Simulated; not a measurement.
# BaPb2N2 (model structure) sheet: optical absorption, part 2 of 2

Aim: how much light one layer of BaPb2N2 (model structure) absorbs, and at which energies. The structure is a model built here, which may or may not match a known phase.

DFT, PBE, plane-wave PAW, default files, scalar-relativistic, independent-particle optical response without local fields.

So far: The starting structure; Relaxation.

## (3) Ground state and bands

The self-consistent density comes first; it also tells whether there is a gap, which decides the occupations and the need for a Drude term.

This step: DFT, PBE, plane-wave PAW, default files, scalar-relativistic, ground state.

The cell differs from the one that the last finished run ended in (c 35.747 → 21.100 Å).

File input.yaml:

```yaml
crystal:
  lattice:
    - [3.6902586668, 5.8e-09, 0.0]
    - [-1.8451293384, 3.1958577491, 0.0]
    - [0.0, 0.0, 21.1]
  atoms:
    - { symbol: Pb, position: [0.0, 0.0, 0.3555115901] }
    - { symbol: Pb, position: [0.3333333333, 0.6666666667, 0.6444884099] }
    - { symbol: Ba, position: [0.6666666667, 0.3333333333, 0.5] }
    - { symbol: "N", position: [0.0, 0.0, 0.5848064357] }
    - { symbol: "N", position: [0.3333333333, 0.6666666667, 0.4151935643] }
kpoints:
  mp_grid: { grid: [8, 8, 1] }
  band_path:
    path:
      - [0.0, 0.0, 0.0]
      - [0.5, 0.0, 0.0]
      - [0.33333333, 0.33333333, 0.0]
      - [0.0, 0.0, 0.0]
    npoints: 20
scf:
  occupations: { method: fermi_dirac, width: 0.05 }
  n_extra_bands: 9
hamiltonian:
  xc: pbe
  pseudopotentials: { kind: paw }
output:
  forces: true
  stress: true
  populations: true
  write_bands: true
```

Launch:

```console
$ dft run input.yaml --threads 4 --pin off --max-ram 8192MiB --backend cpu --events-out ev --progress --plain --runs-dir out
```

Numbers of over 12 decimals in the logs are rounded to 6 here.

Output:

```text
[...]
Crystal: 5 atoms, lattice volume = 248.844 Å³
Basis set: ecut = 420 eV, 4895 PW (Γ), exchange–correlation on 50×50×288 points (8 copies of the dense FFT grid, shifted against one another)
Bands: 33, of which v1, the nominal top of the filled ones, is band 24 counted from 1 (23 counted from 0)
Symmetry: 12 space group operations
[...]
k-points: 10 of 64
[...]
SCF iter   1: F=—  HF=-30530.330050 eV  |F-HF|=—  |Δ(HF+E_count)|=         —  Δρ=3.20e-3  dr2=3.19e-2  ethr=1.77e-3  ⟨swp⟩=10.5  Hψ=2118  notcnv=0  defer=4
[...]
SCF iter   8: F=-30530.326855 eV  HF=-30530.326855 eV  |F-HF|=8.88e-10  |Δ(HF+E_count)|=   1.37e-8  Δρ=1.10e-6  dr2=6.29e-9  ethr=2.08e-10  ⟨swp⟩=13.1  Hψ=1900  notcnv=0
SCF 1 converged in 8 iterations: F = -30530.326855 eV  dr2 = 6.29e-9
[...]
NSCF: frozen V_eff on 61 k-points
SCF converged after 8 iterations
Free energy (F): -30530.326855 eV
[...]
Internal energy: -30530.326854 eV  (E = F + TS)
E sigma→0 (E₀):  -30530.326855 eV
Entropy (-TS):   -0.000000 eV (-0.000 meV/atom)
Fermi energy:    2.431867 eV
[...]
--- Forces (eV/Å), atoms counted from 1 ---
  atom   1  Pb    -0.00000000    -0.00000000    -0.00145623
  atom   2  Pb     0.00000000     0.00000000     0.00145623
  atom   3  Ba    -0.00000000     0.00000000     0.00000000
  atom   4  N     -0.00000000    -0.00000000     0.00009743
  atom   5  N      0.00000000     0.00000000    -0.00009743
  max |Σ_I F_I| component: 9.25e-18 eV/Å
--- Stress (GPa, compression-positive) ---
        0.001358      -0.000000       0.000000
        0.000000       0.001358       0.000000
        0.000000       0.000000       0.005345
  P = ⅓ Tr σ = 0.0027 GPa (0.027 kbar)
--- Band table (eV; the first three rows and the last of 10) ---
  k-point 0: bands = [... 20 lower, 0.8385, 1.2771, 1.2771, 1.7766, 3.0221, 3.6054, 5.2689, 5.9378, ... 5 higher]
  k-point 1: bands = [... 20 lower, 0.7733, 1.1545, 1.2086, 1.7219, 3.6502, 3.8756, 5.3962, 5.9920, ... 5 higher]
  k-point 2: bands = [... 20 lower, 0.5238, 0.9425, 1.0165, 1.6587, 4.1161, 4.6060, 5.0876, 5.5746, ... 5 higher]
  k-point 9: bands = [... 20 lower, -0.2298, 0.4398, 0.9403, 1.1347, 4.4243, 4.4561, 5.3239, 5.7336, ... 5 higher]
--- Löwdin populations: 5 sites ---
  site symbol       q [e]
     0     Pb     13.5675
     1     Pb     13.5675
     2     Ba      8.2657
     3      N      6.0683
     4      N      6.0683
  spilling = 0.009640 (of n_electrons = 48.000000)
```

The job ended after 10 s (4 threads of Intel Xeon Platinum 8259CL at 2.50GHz (Skylake/Cascade Lake), shared host; peak memory 0.73 GiB; 21 s of CPU time).

The column dr2 measures how far the density is from self-consistency, as an energy; F and HF (Harris–Foulkes) agree once it is small.

This step gave:

| Property | Result |
| --- | --- |
| free energy | -30530.3269 eV |
| Fermi energy | 2.432 eV |
| gap by band count | 1.245 eV |
| electrons | 48 |
| symmetry operations | 12 |
| gap on the path | 1.230 eV |
| least direct gap on the path | 1.245 eV |

There is a gap, 1.23 eV on the path, so no carriers' term is needed.

Electronic bands along the path, in eV, zero at the Fermi level; v1 is the highest filled band, c1 the lowest empty one:

| point | v4 | v3 | v2 | v1 | c1 | c2 | c3 | c4 |
| --- | --- | --- | --- | --- | --- | --- | --- | --- |
| Γ | -1.59 | -1.16 | -1.16 | -0.66 | 0.59 | 1.17 | 2.84 | 3.51 |
| M | -2.32 | -1.85 | -1.75 | -0.94 | 0.88 | 1.64 | 1.86 | 3.90 |
| K | -2.40 | -2.40 | -1.36 | -1.36 | 2.07 | 2.27 | 2.98 | 2.98 |
| Γ | -1.59 | -1.16 | -1.16 | -0.66 | 0.59 | 1.17 | 2.84 | 3.51 |

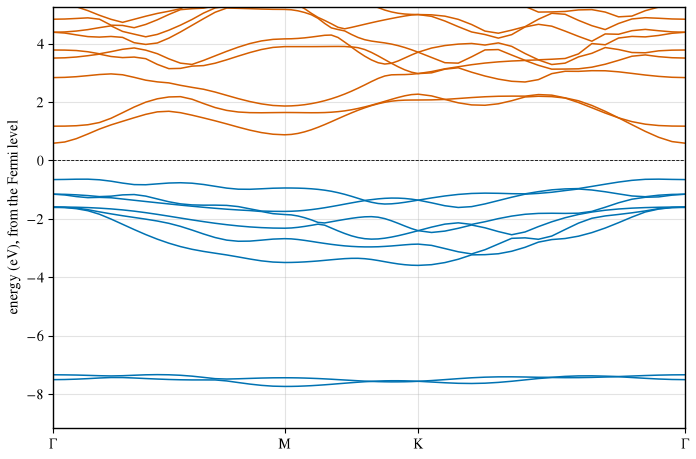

Electronic bands along the path; lines of filled and empty bands in two colours.

## (4) Spectrum

With the density converged, the vertical transitions are summed over the zone.

This step: DFT, PBE, plane-wave PAW, default files, scalar-relativistic, independent-particle optical response without local fields.

input.yaml, the sections that differ from step 3:

```yaml
kpoints:
  mp_grid: { grid: [8, 8, 1] }
scf:
  occupations: { method: fixed }
output:
  optics:
    e_range: [0, 15]
    de: 0.05
    sigma: 0.05
    nscf_kmesh: { grid: [12, 12, 1] }
    bands: { spectra_wanted_up_to: 15 }
# crystal, hamiltonian: as in step 3
```

Output:

```text
[...]
Crystal: 5 atoms, lattice volume = 248.844 Å³
Basis set: ecut = 420 eV, 4895 PW (Γ)
Bands: 29, of which v1, the nominal top of the filled ones, is band 24 counted from 1 (23 counted from 0)
Symmetry: 12 space group operations
[...]
k-points: 10 of 64
[...]
SCF iter   1: F=—  HF=-30530.330536 eV  |F-HF|=—  |Δ(HF+E_count)|=         —  Δρ=3.28e-3  dr2=3.51e-2  ethr=1.77e-3  ⟨swp⟩=5.1  Hψ=1291  notcnv=0  defer=30
[...]
SCF iter  10: F=-30530.326845 eV  HF=-30530.326845 eV  |F-HF|=7.28e-12  |Δ(HF+E_count)|=  1.09e-11  Δρ=2.43e-8  dr2=2.26e-12  ethr=1.00e-12  ⟨swp⟩=12.3  Hψ=1594  notcnv=0
SCF 1 converged in 10 iterations: F = -30530.326845 eV  dr2 = 2.26e-12
[...]
output.optics: what the bands over the 87 summed would add to eps1, eps2 and the energy-loss function is held between a lower and an upper bound (8 Lanczos steps). eps1, eps2 and their loss function (loss_summed_bands) are given on every row as the summed bands alone make them. Along an axis, on a row where the two bounds hold the loss function to about 1 % of the greater of itself and 0.5 % of |1/eps|, its cell (loss_completed) is given, with the completed eps1 and eps2 that it is formed of (a cell that is left empty reads nan in the table and null in the record). The two bounds hold it so along every axis on all 301 rows up to 15.000 eV. [rest of the remark cut]
SCF converged after 10 iterations
Free energy (F): -30530.326845 eV
[...]
Internal energy: -30530.326845 eV  (E = F + TS)
E sigma→0 (E₀):  -30530.326845 eV
Fermi energy:    1.776605 eV
[...]
--- Band table (eV; the first three rows and the last of 10) ---
  k-point 0: bands = [... 20 lower, 0.8385, 1.2771, 1.2771, 1.7766, 3.0221, 3.6055, 5.2691, 5.9410, ... 1 higher]
  k-point 1: bands = [... 20 lower, 0.7733, 1.1545, 1.2087, 1.7220, 3.6503, 3.8757, 5.3962, 5.9927, ... 1 higher]
  k-point 2: bands = [... 20 lower, 0.5238, 0.9425, 1.0166, 1.6587, 4.1162, 4.6061, 5.0877, 5.5747, ... 1 higher]
  k-point 9: bands = [... 20 lower, -0.2297, 0.4399, 0.9404, 1.1347, 4.4243, 4.4562, 5.3239, 5.7336, ... 1 higher]
```

It took 28 s on 4 threads; peak memory 1.4 GiB.

Read-outs, printed or worked out from the files:

```
static polarisability along x                         : 8.001 Å
onset (0.5 % absorbance, or the direct gap if higher) : 1.703 eV
strongest absorbance peak                             : 3.942 eV
peak absorbance                                       : 29.44 %
least direct gap on the mesh                          : 1.246 eV
bands summed                                          : 87
spectra valid up to                                   : 19.94 eV
program's estimate of the k-sum error in Im epsilon   : 0.12 %
electrons in the f-sum                                : 31.91
```

The absorbance of the free sheet, E ∥ x or y has structure finer than the step of the table below, so its rows give means over 1 eV, whole bins alone (the curve runs from 0 to 15 eV). Peaks (eV: height): 3.1: 27.4, 4.0: 29.4, 4.5: 23.5, 6.0: 24.9, 9.3: 12.6, 14.3: 14.5.

The absorbance of the free sheet, E ∥ x or y by photon energy; means over each step:

| photon energy (eV) | absorbance of the free sheet, E ∥ x or y (%) |
| --- | --- |
| 1 | 0.00180 |
| 2 | 3.35 |
| 3 | 21.2 |
| 4 | 19.2 |
| 5 | 16.2 |
| 6 | 16.9 |
| 7 | 8.74 |
| 8 | 6.62 |
| 9 | 9.04 |
| 10 | 6.87 |
| 11 | 5.08 |
| 12 | 4.86 |
| 13 | 6.50 |
| 14 | 10.5 |

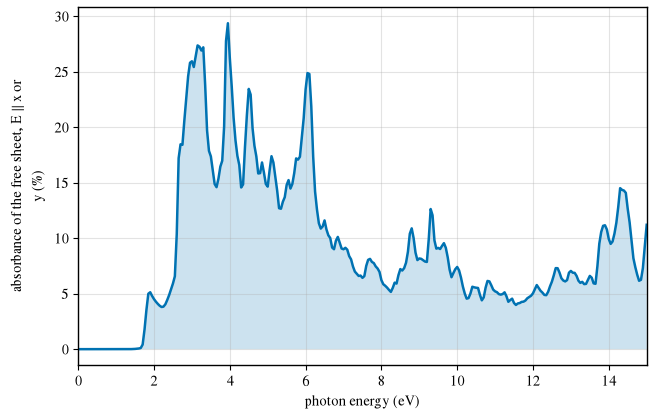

Absorbance of the free sheet, E ∥ x or y, plotted against photon energy.

The Im polarisability per area, E ∥ x or y has structure finer than the step of the table below, so its rows give means over 1 eV, whole bins alone (the curve runs from 0 to 15 eV). Peaks (eV: height): 3.1: 19.6, 4.0: 17.3, 4.5: 11.0, 6.0: 8.87.

Table of Im polarisability per area, E ∥ x or y by photon energy; means over each step:

| photon energy (eV) | Im polarisability per area, E ∥ x or y (Å) |
| --- | --- |
| 1 | 0.00196 |
| 2 | 2.64 |
| 3 | 14.8 |
| 4 | 9.72 |
| 5 | 6.28 |
| 6 | 5.53 |
| 7 | 2.19 |
| 8 | 1.40 |
| 9 | 1.74 |
| 10 | 1.18 |
| 11 | 0.767 |
| 12 | 0.667 |
| 13 | 0.842 |
| 14 | 1.32 |

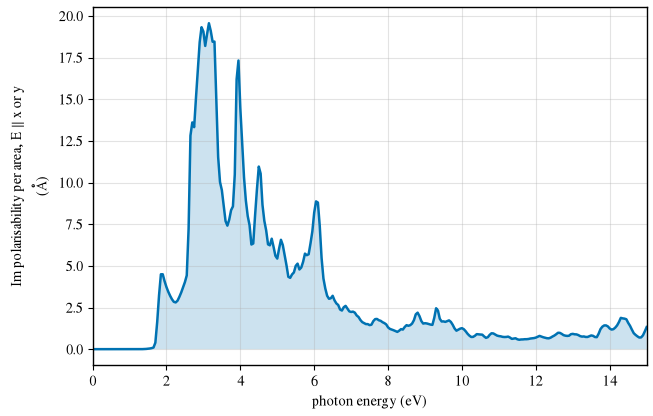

Im polarisability per area, E ∥ x or y, plotted against photon energy.

The Re polarisability per area, E ∥ x or y by photon energy:

| photon energy (eV) | Re polarisability per area, E ∥ x or y (Å) |
| --- | --- |
| 0 | 8.00 |
| 1 | 8.83 |
| 2 | 10.9 |
| 3 | 8.28 |
| 4 | -3.07 |
| 5 | -1.84 |
| 6 | -0.979 |
| 7 | -2.69 |
| 8 | -1.78 |
| 9 | -1.02 |
| 10 | -1.30 |
| 11 | -0.807 |
| 12 | -0.229 |
| 13 | -0.143 |
| 14 | -0.0616 |
| 15 | -0.00124 |

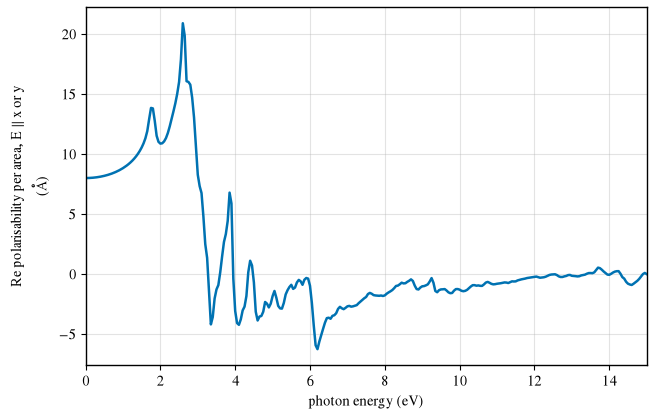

Re polarisability per area, E ∥ x or y against photon energy.

## (5) Static response with local fields

Perturbation theory gives the static response with local fields and the functional's kernel, and it needs no empty bands.

This step: DFT, PBE, plane-wave PAW, default files, scalar-relativistic, static field response by perturbation theory with local fields.

input.yaml, the sections that differ from step 4:

```yaml
crystal:
  lattice:
    - [3.6902586668, 5.8e-09, 0.0]
    - [-1.8451293384, 3.1958577491, 0.0]
    - [0.0, 0.0, 21.1]
  atoms:
    - { symbol: Pb, position: [0.0, 0.0, 0.3555115901] }
    - { symbol: Pb, position: [0.3333333333, 0.6666666667, 0.6444884099] }
    - { symbol: Ba, position: [0.6666666667, 0.3333333333, 0.5] }
    - { symbol: "N", position: [0.0, 0.0, 0.5848064357] }
    - { symbol: "N", position: [0.3333333333, 0.6666666667, 0.4151935643] }
  periodic: [true, true, false]
dielectric: {}
# kpoints, scf, hamiltonian: as in step 4
# output: removed
```

Output:

```text
[...]
Warning: crystal.symmetry: narrowed to the stabiliser of the run's FFT grids — unitary ops 12 → 6. A dielectric: run reduces its k-points by its symmetry operations and, unless it solves one direction alone, fills in the field directions that it does not solve by them, which is exact only for operations that map its FFT grids onto themselves: under any other, a row that it fills in would bear another direction's share of the grids' error, or an atom's Born charges a like atom's. Excluded: 6 operations. The run can therefore solve more perturbations, solve them on more k-points, or both, and cost more. [rest of the remark cut]
[...]
Crystal: 5 atoms, lattice volume = 424.506 Å³
Basis set: ecut = 420 eV, 8305 PW (Γ), exchange–correlation on 50×50×486 points (8 copies of the dense FFT grid, shifted against one another)
Bands: 29, of which v1, the nominal top of the filled ones, is band 24 counted from 1 (23 counted from 0)
Symmetry: 12 space group operations
k-points: 21 of 64 (irreducible under 2 space group operations, time reversal used)
[...]
SCF iter   1: F=—  HF=-30530.330440 eV  |F-HF|=—  |Δ(HF+E_count)|=         —  Δρ=2.45e-3  dr2=3.25e-2  ethr=1.77e-3  ⟨swp⟩=8.4  Hψ=3668  notcnv=0  defer=62
[...]
SCF iter  10: F=-30530.326875 eV  HF=-30530.326875 eV  |F-HF|=1.46e-11  |Δ(HF+E_count)|=   1.07e-9  Δρ=9.18e-8  dr2=5.63e-11  ethr=1.00e-12  ⟨swp⟩=23.0  Hψ=4955  notcnv=0
SCF 1 converged in 10 iterations: F = -30530.326875 eV  dr2 = 5.63e-11
[...]
DFPT response loops at Γ: preconditioner auto → none (the input reference at scf.mixing.eps_inf says where Resta's filter doesn't serve); β = 0.50; Broyden in place of MSR1
── the response to a field inside a basis, on 10×10×1 k-points: an SCF that follows is theirs, and a resumed run solves both again ──
Bands: 25, of which v1, the nominal top of the filled ones, is band 24 counted from 1 (23 counted from 0)
k-points: 30 of 100 (irreducible under 2 space group operations, time reversal used)
[...]
Eigensolver: Dense (30 Hₖ)
SCF iter   1: F=—  HF=-30530.304680 eV  |F-HF|=—  |Δ(HF+E_count)|=         —  Δρ=8.97e-5  dr2=1.56e-5  ethr=1.00e-1
[...]
SCF iter   5: F=-30530.304686 eV  HF=-30530.304686 eV  |F-HF|=7.80e-9  |Δ(HF+E_count)|=   6.98e-9  Δρ=2.56e-6  dr2=1.49e-8  ethr=4.19e-10
SCF 1 converged in 5 iterations: F = -30530.304686 eV  dr2 = 1.49e-8
[...]
SCF converged after 10 iterations
Free energy (F): -30530.326875 eV
[...]
Internal energy: -30530.326875 eV  (E = F + TS)
E sigma→0 (E₀):  -30530.326875 eV
Fermi energy:    -4.439196 eV
[...]
--- Band table (eV; the first three rows and the last of 21) ---
  k-point 0: bands = [... 20 lower, -5.3774, -4.9387, -4.9387, -4.4392, -3.1936, -2.6107, -0.9445 (-0.9445°), -0.1741, ... 1 higher]
  k-point 1: bands = [... 20 lower, -5.4426, -5.0614, -5.0072, -4.4940, -2.5656, -2.3404, -0.8190 (-0.8191°), -0.2508, ... 1 higher]
  k-point 2: bands = [... 20 lower, -5.6922, -5.2734, -5.1993, -4.5572, -2.0998, -1.6095, -1.1286, -0.6422, ... 1 higher]
  k-point 20: bands = [... 20 lower, -6.0904, -5.8816, -5.2720, -4.9029, -1.8943, -1.6027, -0.8928, -0.4490, ... 1 higher]
  ° read free of the cell's end (the report's vacuum.weakly_bound_levels)
--- Dielectric response (ions clamped): 3 representative field directions + reference, inside a basis on a mesh of 100 k-points (Σ response iterations 21) ---
  ε∞ (high-frequency dielectric tensor):
        3.610871    -0.000000     0.000000
       -0.000000     3.610871     0.000000
        0.000000     0.000000     1.243571
  α∞ (the layer's polarisability for a field applied outside it; Å, Gaussian; ε∞ is over the cell's 35.995 Å):
        7.478518    -0.000000     0.000000
       -0.000000     7.478518     0.000000
        0.000000     0.000000     0.697679
  Born effective charges Z* (e; rows j = field, columns β = displacement):
    site 0:
         2.55440   -0.00000   -0.00000
        -0.00000    2.55440    0.00000
         0.00000    0.00000    0.10780
    site 1:
         2.55440   -0.00000   -0.00000
        -0.00000    2.55440    0.00000
         0.00000    0.00000    0.10780
    site 2:
         2.37005   -0.00000    0.00000
        -0.00000    2.37005   -0.00000
         0.00000   -0.00000    0.39180
    site 3:
        -3.73942    0.00000    0.00000
         0.00000   -3.73942    0.00000
        -0.00000   -0.00000   -0.30370
    site 4:
        -3.73942    0.00000    0.00000
         0.00000   -3.73942   -0.00000
        -0.00000   -0.00000   -0.30370
  Z* charge neutrality: 1.103e-2 e pre-enforcement
  solved inside a basis spanned on kpoints, on 10×10×1 k-points, its susceptibility summed on 14×14×1: ε∞ is read to err by 1.6e-2, Z* by 2.7e-2 e (field_mesh: kpoints solves on kpoints); Z* is corrected for what the basis lacks
```

Elapsed: 89 s, on 4 threads; peak memory 1.9 GiB; 5.4 min of CPU time.

Read-outs, printed or worked out from the files:

| Item | Value |
| --- | --- |
| static polarisability along x | 7.479 Å |

Polarisability per area with local fields (Å):

```
7.48 0.00 0.00
0.00 7.48 0.00
0.00 0.00 0.70
```

Diagonal elements. Born, by row:

| atom | Z*xx (e) | Z*yy (e) | Z*zz (e) |
| --- | --- | --- | --- |
| Pb1 | 2.554 | 2.554 | 0.108 |
| Pb2 | 2.554 | 2.554 | 0.108 |
| Ba3 | 2.37 | 2.37 | 0.392 |
| N4 | -3.739 | -3.739 | -0.304 |
| N5 | -3.739 | -3.739 | -0.304 |

The principal values of the polarisability per area with local fields are 0.70, 7.48 and 7.48 Å.

## (6) Summary of results

```yaml
gap_on_the_path: 1.23 eV
least_direct_gap_on_the_path: 1.25 eV
static_polarisability_along_x: 8.00 Å
onset_0p5_absorbance_or_the_direct_gap_if_higher: 1.70 eV
strongest_absorbance_peak: 3.94 eV
peak_absorbance: 29.4 %
static_polarisability_along_x_static_response_with_local_fields: 7.48 Å
```

In words: At this level (PBE, independent particles) the BaPb2N2 sheet has a static in-plane polarisability of 8.00 Å (7.48 Å with local fields) and absorbs 3.8 % of green light at normal incidence. The gap on the path, 1.23 eV, is indirect by a hair: the least direct gap lies 16 meV higher. The absorbance passes 0.5 % only at 1.70 eV, 0.46 eV above the least direct gap: the lowest transitions are weak or forbidden for this polarisation, or few states take part. In the base run the highest peak of the absorbance is 29.4 % of normally incident light, at 3.94 eV (E ∥ x, up to 15 eV). With local fields and the functional's kernel the static response is 7.48 against 8.00 for independent particles (-7 %). In the base spectrum excitons and phonon-assisted transitions are missing, and so are local fields; PBE gaps are as a rule too small, which pulls the onset down and the polarisability up, while the missing spin-orbit coupling works the other way with such heavy atoms. In the base run ε includes the program's bounded estimate of what the bands above those summed add. Spin-orbit coupling is left out although heavy atoms are present. In the base run the cell is 21.1 Å high, and the in-plane polarisability is (ε − 1) times that height over 4π; a run in another cell uses its own height.

[Logs are printed without paths, hosts, clocks, repeated set-up lines and the standing remarks that a program may print on its own settings, such as how far it seeks lower states.]

[Hosts, paths, dates, database ids (printed as entryN), source tags and the programs' standing remarks are cut or masked in the printed files.]
